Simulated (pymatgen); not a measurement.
# BaCoF₄ seen with X-rays and with neutrons

BaCoF₄ in the orthorhombic space group Cmc2₁, a = 4.217 Å, b = 14.657 Å and c = 5.866 Å. The two patterns below are simulations from the same structure, for X-rays of 1 Å and neutrons of 1.225 Å (without magnetic scattering). The axis d doesn’t depend on the wavelength, so lines of the same planes stand at the same place.

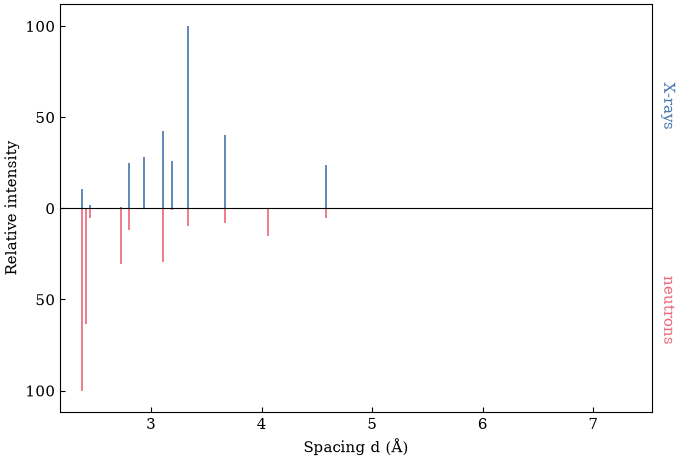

In the range that both cover, (111) (d = 3.334 Å) is the strongest line with X-rays and (112) (d = 2.376 Å) with neutrons. (112) goes from 11 % with X-rays to 100 % with neutrons. (111) goes from 100 % with X-rays to 10 % with neutrons. X-rays scatter from electrons, so Ba with 56 of them outweighs F with 9, and the atoms' scattering falls off towards small d. Neutrons scatter from nuclei, without such a fall-off, and with scattering lengths that have nothing to do with the number of electrons: 5.1 fm for Ba, 2.5 fm for Co and 5.7 fm for F. The X-ray pattern was computed with B factors of 0.7 to 1.0 Å², the neutron pattern with the atoms at rest. Both patterns are scaled to their strongest line in the range shown; lines under about 0.5 % are missing.

Measured cost of the runs behind these results (pymatgen, BaCoF4), all on 1 thread of AMD EPYC 7R43 (Zen 3), shared host:

| run | wall time |
| --- | --- |
| X-ray powder pattern | 3 s |
| neutron powder pattern | 2.1 s |
